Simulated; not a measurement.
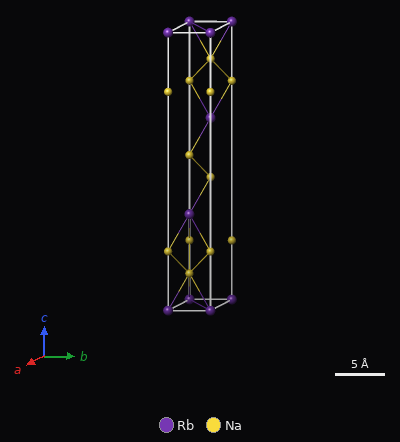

The input geometry (ball-and-stick view of the cell 3 times as large as that of the calculation, set on its symmetry axes, seen at an oblique angle). An atom can appear more than once, as a periodic image. Near neighbours in the periodic cell (some may lie outside the picture): Rb has 6 Na at 4.38 Å and 6 Rb at 4.33 Å; Na has 3 Na at 3.72 Å and 3 Rb at 4.38 Å.

# RbNa$_{2}$: single-point calculation

- system: RbNa$_{2}$ (R-3m, 3 atoms in the cell)
- method: DFT PBE, scalar-relativistic, plane waves, PAW, no spin polarisation

The structure was made by a generator, so it may or may not be a known phase. Figures and captions count atoms from 1; the log counts them from 0 in places.

The input
```yaml
crystal:
  lattice:
    - [2.1625665564, 1.2485583835, 9.9383758294]
    - [-2.1625665564, 1.2485583835, 9.9383758294]
    - [0.0, -2.497116767, 9.9383758294]
  atoms:
    - { symbol: Rb, position: [0.0, 0.0, 0.0] }
    - { symbol: Na, position: [0.2128128898, 0.2128128898, 0.2128128898] }
    - { symbol: Na, position: [0.7871871102, 0.7871871102, 0.7871871102] }
basis:
  ecutwfc: 420
kpoints:
  mp_grid: { grid: [12, 12, 12] }
  band_path:
    path:
      - [[0.0, 0.0, 0.0], [0.5, 0.5, 0.5], [0.8228114, 0.1771886, 0.5]]
      - [[0.5, -0.1771886, 0.1771886], [0.5, 0.0, 0.0], [0.0, 0.0, 0.0], [0.3385943, -0.3385943, 0.0]]
      - [[0.6614057, 0.0, 0.3385943], [0.5, 0.0, 0.5], [0.0, 0.0, 0.0]]
    npoints: 14
hamiltonian:
  xc: pbe
scf:
  occupations: { method: gaussian, width: 0.1 }
  n_extra_bands: 7
output:
  forces: true
  stress: true
  eigenvalues: true
  populations: true
  dos: { projected: true, de: 0.02, nscf_kmesh: { grid: [15, 15, 15] } }
  bader: true
  write_density: true
  write_potential: true
  elf: true
  volumetric_format: npy
```

Launch command:
```bash
dft run input.yaml --threads 1 --pin off --max-ram 2560MiB --backend cpu --events-out ev --progress --plain --runs-dir out
```

The program's output
```
basis.fft_grid_basis auto: the FFT boxes are laid along the combinations [[1, -1, 0], [0, 1, 0], [0, -1, 1]] of the cell's own vectors, 4.325, 10.247 and 4.325 Å long. The dense box has 30×72×30 points. Along the cell's own vectors, as sized, it would have 72×72×72, 5.76 times as many. Of the 12 symmetry operations that the crystal satisfies within crystal.symmetry.tolerance (time reversal apart; of a slab, those that keep its plane) the dense box along the cell's own vectors carries 12, and the one as laid loses 8 of those. basis.fft_grid_basis: typed keeps the cell's own vectors: state it where this run's energies or levels are differenced outside the engine with another run's, or held beside a run that keeps those vectors. Those combinations have planes normal to reciprocal vector 3, as the cell's own vectors have. Each planar average written beside output.write_density, output.write_potential has a row for each plane of the box: 30. The volumetric files lie along those combinations, not along the cell's own vectors: a cube or XSF file states them, and fields.json those of NumPy files.
scf.n_extra_bands = 7 over 14 filled bands (N_el = 27.0): the run solves 21 bands
Engine: dft, aarch64-unknown-linux-gnu
Pseudopotentials: kind: paw
Pseudopotential: Rb, paw, valence charge 9, recommended cutoff 420 eV (normal), Rb.paw
Pseudopotential: Na, paw, valence charge 9, recommended cutoff 420 eV (normal), Na.paw
Functional definition: PBE
  parameter kappa = 0.804
  parameter beta = 0.06672455060314922
  exchange = pbe_x(kappa = kappa, mu = beta*pi^2/3)
  correlation = pbe_c(beta = beta)
Crystal: 3 atoms, lattice volume = 161.007 Å³
Basis set: ecut = 420 eV, 3165 PW (Γ), FFT grids on a1−a2, a2, −a2+a3, exchange–correlation on 60×144×60 points (8 copies of the dense FFT grid, shifted against one another)
Bands: 21, of which v1, the nominal top of the filled ones, is band 14 counted from 1 (13 counted from 0)
Symmetry: 12 space group operations
Space group: R-3m (ITA 166), of the structure as read, at distance tolerance 5.4e-5 Å
k-points: 189 of 1728
Non-local potential: Rb, projectors of the file, l = 0: 3, l = 1: 2, l = 2: 2
Non-local potential: Na, projectors of the file, l = 0: 3, l = 1: 2, l = 2: 1
PAW form: soft (Blöchl's): semilocal exchange-correlation on the pseudo side does not see the compensation charge
PAW one-centre angular grid: Rb, 110 points (default); XC on 64 Gauss nodes
PAW one-centre angular grid: Na, 110 points (default); XC on 64 Gauss nodes
Initial density: superposition of atomic densities (neutral atoms: chi_scale 0, normalization atom), corrected by the library's trained network
Initial wavefunctions: pseudopotential atomic-orbital guess
Functional: x = pbe(κ = 0.804, μ = 0.2195149727645171), c = pbe(β = 0.06672455060314922)
SCF iter   1: F=—  HF=-6239.948726 eV  |F-HF|=—  |Δ(HF+E_count)|=         —  Δρ=9.56e-4  dr2=1.05e-2  ethr=1.77e-3  ⟨swp⟩=6.8  Hψ=21161  notcnv=0  defer=12
preconditioner: auto → Kerker (q_TF=auto, 2.026 Å⁻¹)  [metal: Δε(μ)=0.013 eV  Ē_g=3.735 eV  σ=0.100 eV  W_gap=0.07  n_scr=30 (ndim 8)  ℏωp=5.1 eV  f_vac=0.000  D(μ)=1.29/eV (n_scr^D=2)]
SCF iter   2: F=—  HF=-6239.947883 eV  |F-HF|=—  |Δ(HF+E_count)|=   8.43e-4  Δρ=7.41e-4  dr2=8.84e-3  ethr=3.90e-5  ⟨swp⟩=2.1  Hψ=7140  notcnv=0  defer=17
SCF iter   3: F=—  HF=-6239.946766 eV  |F-HF|=—  |Δ(HF+E_count)|=   1.12e-3  Δρ=5.60e-4  dr2=1.30e-3  ethr=3.27e-5  ⟨swp⟩=1.0  Hψ=3593  notcnv=0  defer=17
SCF iter   4: F=—  HF=-6239.946404 eV  |F-HF|=—  |Δ(HF+E_count)|=   3.62e-4  Δρ=2.37e-4  dr2=9.59e-5  ethr=4.83e-6  ⟨swp⟩=2.7  Hψ=5961  notcnv=0  defer=17
SCF iter   5: F=—  HF=-6239.946379 eV  |F-HF|=—  |Δ(HF+E_count)|=   2.48e-5  Δρ=4.23e-5  dr2=6.89e-6  ethr=3.55e-7  ⟨swp⟩=2.2  Hψ=5542  notcnv=0  defer=17
SCF iter   6: F=—  HF=-6239.946381 eV  |F-HF|=—  |Δ(HF+E_count)|=   1.22e-6  Δρ=1.94e-5  dr2=2.04e-6  ethr=2.55e-8  ⟨swp⟩=1.8  Hψ=3786  notcnv=0  defer=17
SCF iter   7: F=—  HF=-6239.946381 eV  |F-HF|=—  |Δ(HF+E_count)|=   1.41e-7  Δρ=1.02e-5  dr2=6.86e-7  ethr=7.55e-9  ⟨swp⟩=1.0  Hψ=3593  notcnv=0  defer=17
SCF iter   8: F=—  HF=-6239.946381 eV  |F-HF|=—  |Δ(HF+E_count)|=   6.96e-8  Δρ=5.42e-6  dr2=2.17e-7  ethr=2.54e-9  ⟨swp⟩=1.0  Hψ=3586  notcnv=0  defer=17
SCF iter   9: F=-6239.946381 eV  HF=-6239.946381 eV  |F-HF|=3.62e-8  |Δ(HF+E_count)|=   3.60e-8  Δρ=2.38e-6  dr2=3.95e-8  ethr=3.70e-10  ⟨swp⟩=12.9  Hψ=24804  notcnv=0
SCF 1 converged in 9 iterations: F = -6239.946381 eV  dr2 = 3.95e-8
  greatest PAW one-centre occupation: 0.999 electrons in one spin orbital (limit 2), on the Na atom at site 2 (counted from 0), in its partial waves of l = 0
```

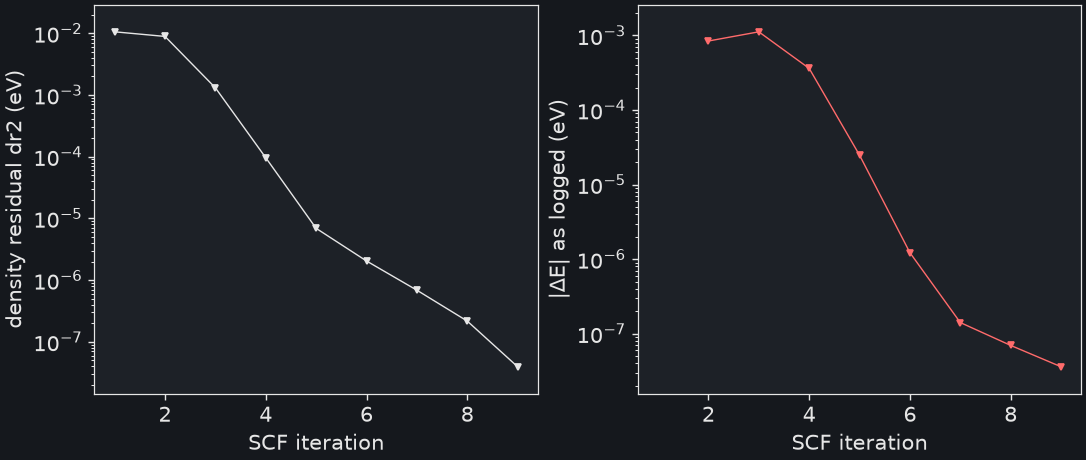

Convergence of the self-consistent field: density residual dr2 and size of the energy change against the SCF iteration. The residual falls at every step.

```
NSCF: frozen V_eff on 101 k-points
NSCF: frozen V_eff on 344 k-points
SCF converged after 9 iterations
Free energy (F): -6239.946381 eV
Harris-Foulkes:  -6239.946381 eV  (|F-HF|=3.62e-8)
Internal energy: -6239.939731 eV  (E = F + TS)
E sigma→0 (E₀):  -6239.943056 eV
Entropy (-TS):   -0.006649 eV (-2.216 meV/atom)
Fermi energy:    1.952276 eV
--- Per-component energies (eV) ---
  E_band       = -601.064290
  E_kinetic    = 431.057161
  E_local      = -3724.265879  (includes V_loc(G=0)·N_el)
  E_nonlocal   = 403.820758
  E_hartree    = 1319.424254
  E_xc         = -205.818960
  E_vxc        = -233.540380  (∫ρ·V_xc dr)
  E_paw        = -3144.417499  (= ΣΔE_a)
  E_vpaw       = -116.980902  (= ΣTr[D̂ρ^β])
  E_aug_tail   = -0.000059  (compensation charges beyond the density's cutoff)
  E_ewald      = -1319.739506
  E_smearing   = -0.006649  (= −TS)
  E_closure    = -0.000000  (closes the sum)
  Σ components = -6239.946381   (vs F -6239.946381, Δ=0.00e0)
--- Forces (eV/Å), atoms counted from 1 ---
  atom   1  Rb     0.00000000     0.00000000    -0.00000000
  atom   2  Na     0.00000000     0.00000000    -0.00030723
  atom   3  Na    -0.00000000    -0.00000000     0.00030723
  max |Σ_I F_I| component: 1.16e-18 eV/Å
--- Stress (GPa, compression-positive) ---
       -0.013666      -0.000000      -0.000000
       -0.000000      -0.013666      -0.000000
       -0.000000       0.000000       0.008730
  P = ⅓ Tr σ = -0.0062 GPa (-0.062 kbar)
--- Band table (eV; the first three rows and the last of 189) ---
  k-point 0: bands = ["-51.3051", "-51.3041", "-26.9154", "-23.2402", "-23.2258", "-23.2177", "-23.2177", "-23.2133", "-23.2133", "-10.9878", "-10.8953", "-10.8953", "-0.7501", "0.8620", "1.0152", "4.1741", "5.6993", "6.0495", "6.0495", "7.7002", "7.7002"]
  k-point 1: bands = ["-51.3051", "-51.3041", "-26.9140", "-23.2401", "-23.2262", "-23.2178", "-23.2177", "-23.2136", "-23.2133", "-10.9844", "-10.9176", "-10.9002", "-0.6653", "0.9175", "1.1221", "4.2416", "5.6190", "5.8128", "6.1495", "7.5650", "7.5758"]
  k-point 2: bands = ["-51.3050", "-51.3041", "-26.9101", "-23.2395", "-23.2273", "-23.2182", "-23.2180", "-23.2145", "-23.2134", "-10.9775", "-10.9748", "-10.9135", "-0.4154", "1.0929", "1.4230", "4.4262", "5.1539", "5.5617", "6.4412", "6.8860", "7.2573"]
  k-point 188: bands = ["-51.3051", "-51.3041", "-26.9154", "-23.2403", "-23.2258", "-23.2177", "-23.2177", "-23.2133", "-23.2133", "-10.9879", "-10.8953", "-10.8953", "-0.4384", "-0.1579", "2.5363", "2.8837", "6.0484", "6.0484", "6.4887", "7.7137", "7.7137"]
--- Löwdin populations: 3 sites ---
  site symbol       q [e]
     0     Rb      8.8829
     1     Na      9.0034
     2     Na      9.0034
  spilling = 0.004088 (of n_electrons = 27.000000)
--- Bader charges: 3 sites ---
  site symbol  charge [e]  shift [e]
     0     Rb      0.2613     0.0000
     1     Na     -0.1306     0.0000
     2     Na     -0.1306     0.0000
  estimated error of the sums over rays = 1.3e-4 e
```

File bader_charges.tsv
```
# site	symbol	x_ang	y_ang	z_ang	partial_charge_e	electrons	volume_ang3	relative_density_drop	shared_charge_e	partial_wave_shift_e
# quadrature_error_electrons = 1.3e-4
0	Rb	0.0000	0.0000	0.0000	0.26126	36.73874	54.59	-	0.26126	0.00000
1	Na	0.0000	0.0000	6.3450	-0.13062	11.13062	53.21	-	-0.13062	0.00000
2	Na	0.0000	0.0000	23.4701	-0.13064	11.13064	53.21	-	-0.13064	0.00000
```

File populations.tsv
```
# site	symbol	l	j	q
# orbitals = lowdin
# n_electrons = 27.000000
# spilling = 0.004088
0	Rb	0_4S	-	1.984912
0	Rb	0_5S	-	0.908207
0	Rb	1_4P	-	5.989753
1	Na	0_2S	-	1.996633
1	Na	0_3S	-	1.007301
1	Na	1_2P	-	5.999443
2	Na	0_2S	-	1.996633
2	Na	0_3S	-	1.007301
2	Na	1_2P	-	5.999443
```

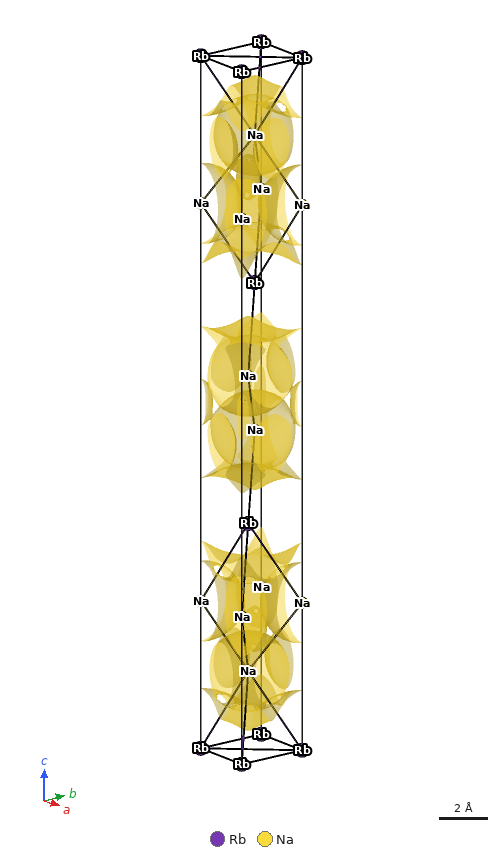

Isosurface of the electron localisation function at 0.4 (yellow), seen slightly off an axis. Core shells and regions of very low density are left out. Sticks mark near contacts. The outline is the cell set on symmetry axes. The ELF exceeds this value in sheets that run through the cell in two directions, counted in one cell of 9 atoms. Profiles from the grid: Na–Na (3.72 Å): the ELF is about 0.45 at the midpoint, as expected for metallic bonding. Rb–Rb (4.33 Å): the ELF is about 0.05 at the midpoint (no shared electron pair). Core electrons are frozen (PAW), so the fields are smoothed inside the atomic spheres.

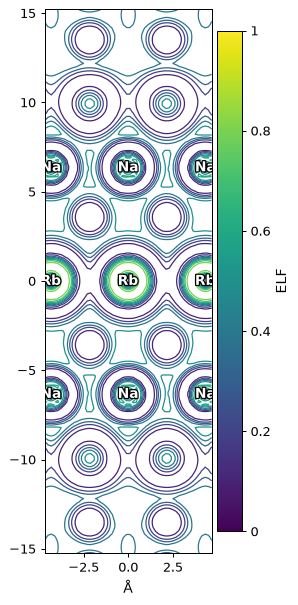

ELF on the (100) plane of the conventional cell. Atoms in the plane: Rb and Na. Rb–Rb (4.33 Å): the ELF is about 0.05 at the midpoint (no localised pair between them). 5. The strong features right at Rb and Na lie inside the PAW spheres (semicore, d or f shells) and say nothing about bonding.

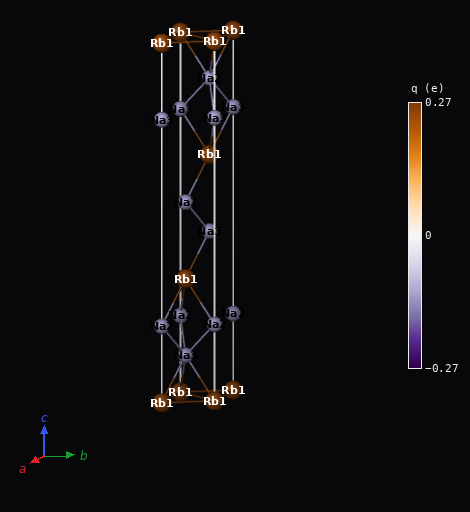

Bader charges, as the colour of each atom (ball-and-stick view of the cell 3 times as large as that of the calculation, set on its symmetry axes, seen slightly off an axis; atoms are numbered from 1 in the order of the input). By element: Rb +0.26 and Na −0.13 e.

Summary

| quantity | value |
| --- | --- |
| outcome | converged |
| space group (tolerance 0.01 Å) | R-3m (166) |
| electrons treated | 27 |
| free energy | −6239.9464 eV |
| Fermi energy | 1.952 eV |
| gap on the k-point mesh | none (metallic) |
| pressure | −0.01 GPa |
| largest force (length of the vector) | under 0.001 eV/Å |
| hardware | 1 thread of Arm Neoverse N1, 54 GiB of memory available, shared host |
| wall time | 3 min |
| peak memory | 0.97 GiB |
